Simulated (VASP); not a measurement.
# Bands of Bi₂Se₃ along high-symmetry lines by LDA, PBEsol and PBE

Paraguanajuatite (Bi₂Se₃) in the trigonal space group R3̄m, a = 4.143 Å and c = 28.636 Å. The same cell and path were run with LDA, PBEsol and PBE in VASP. Each set has its zero at its own valence-band top.

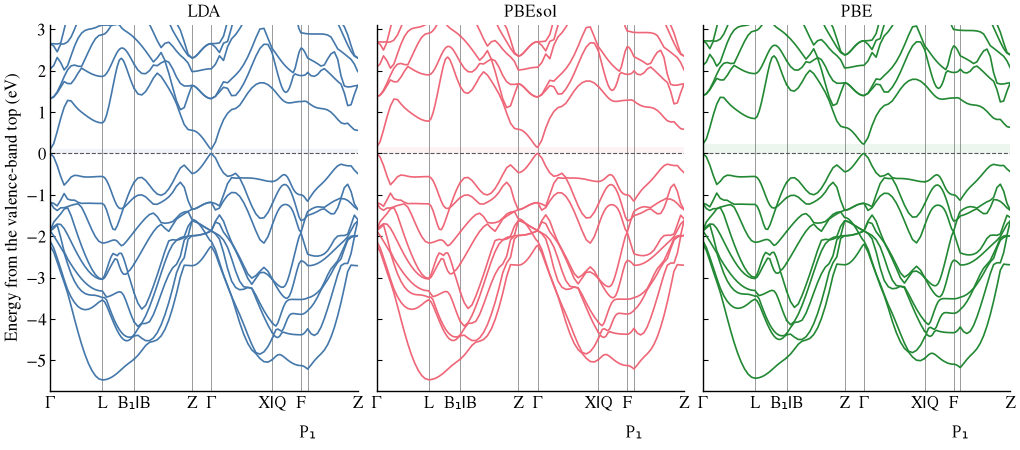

| functional | gap on the path (eV) | smallest vertical gap (eV) | valence top | conduction bottom |
| --- | --- | --- | --- | --- |
| LDA | 0.10 | 0.10 | Γ | Γ |
| PBEsol | 0.15 | 0.15 | Γ | Γ |
| PBE | 0.23 | 0.23 | Γ | Γ |

PBE gives the widest gap on this path, 0.23 eV, and LDA the narrowest, 0.10 eV: 0.13 eV apart. Both band edges stay at the same points. The run leaves out spin–orbit coupling, which for Bi splits and shifts bands noticeably.

Unless a measurement is named, the values are calculated.

Run times and hardware (VASP, SCF and bands, Bi2Se3, 5 atoms, k-mesh 4×4×4, cutoff 400 eV), all on 8 MPI ranks of Intel Xeon 6975P-C (Granite Rapids), shared host:

| level | wall time |
| --- | --- |
| LDA | 2.1 min |
| PBEsol | 2.1 min |
| PBE | 2.1 min |
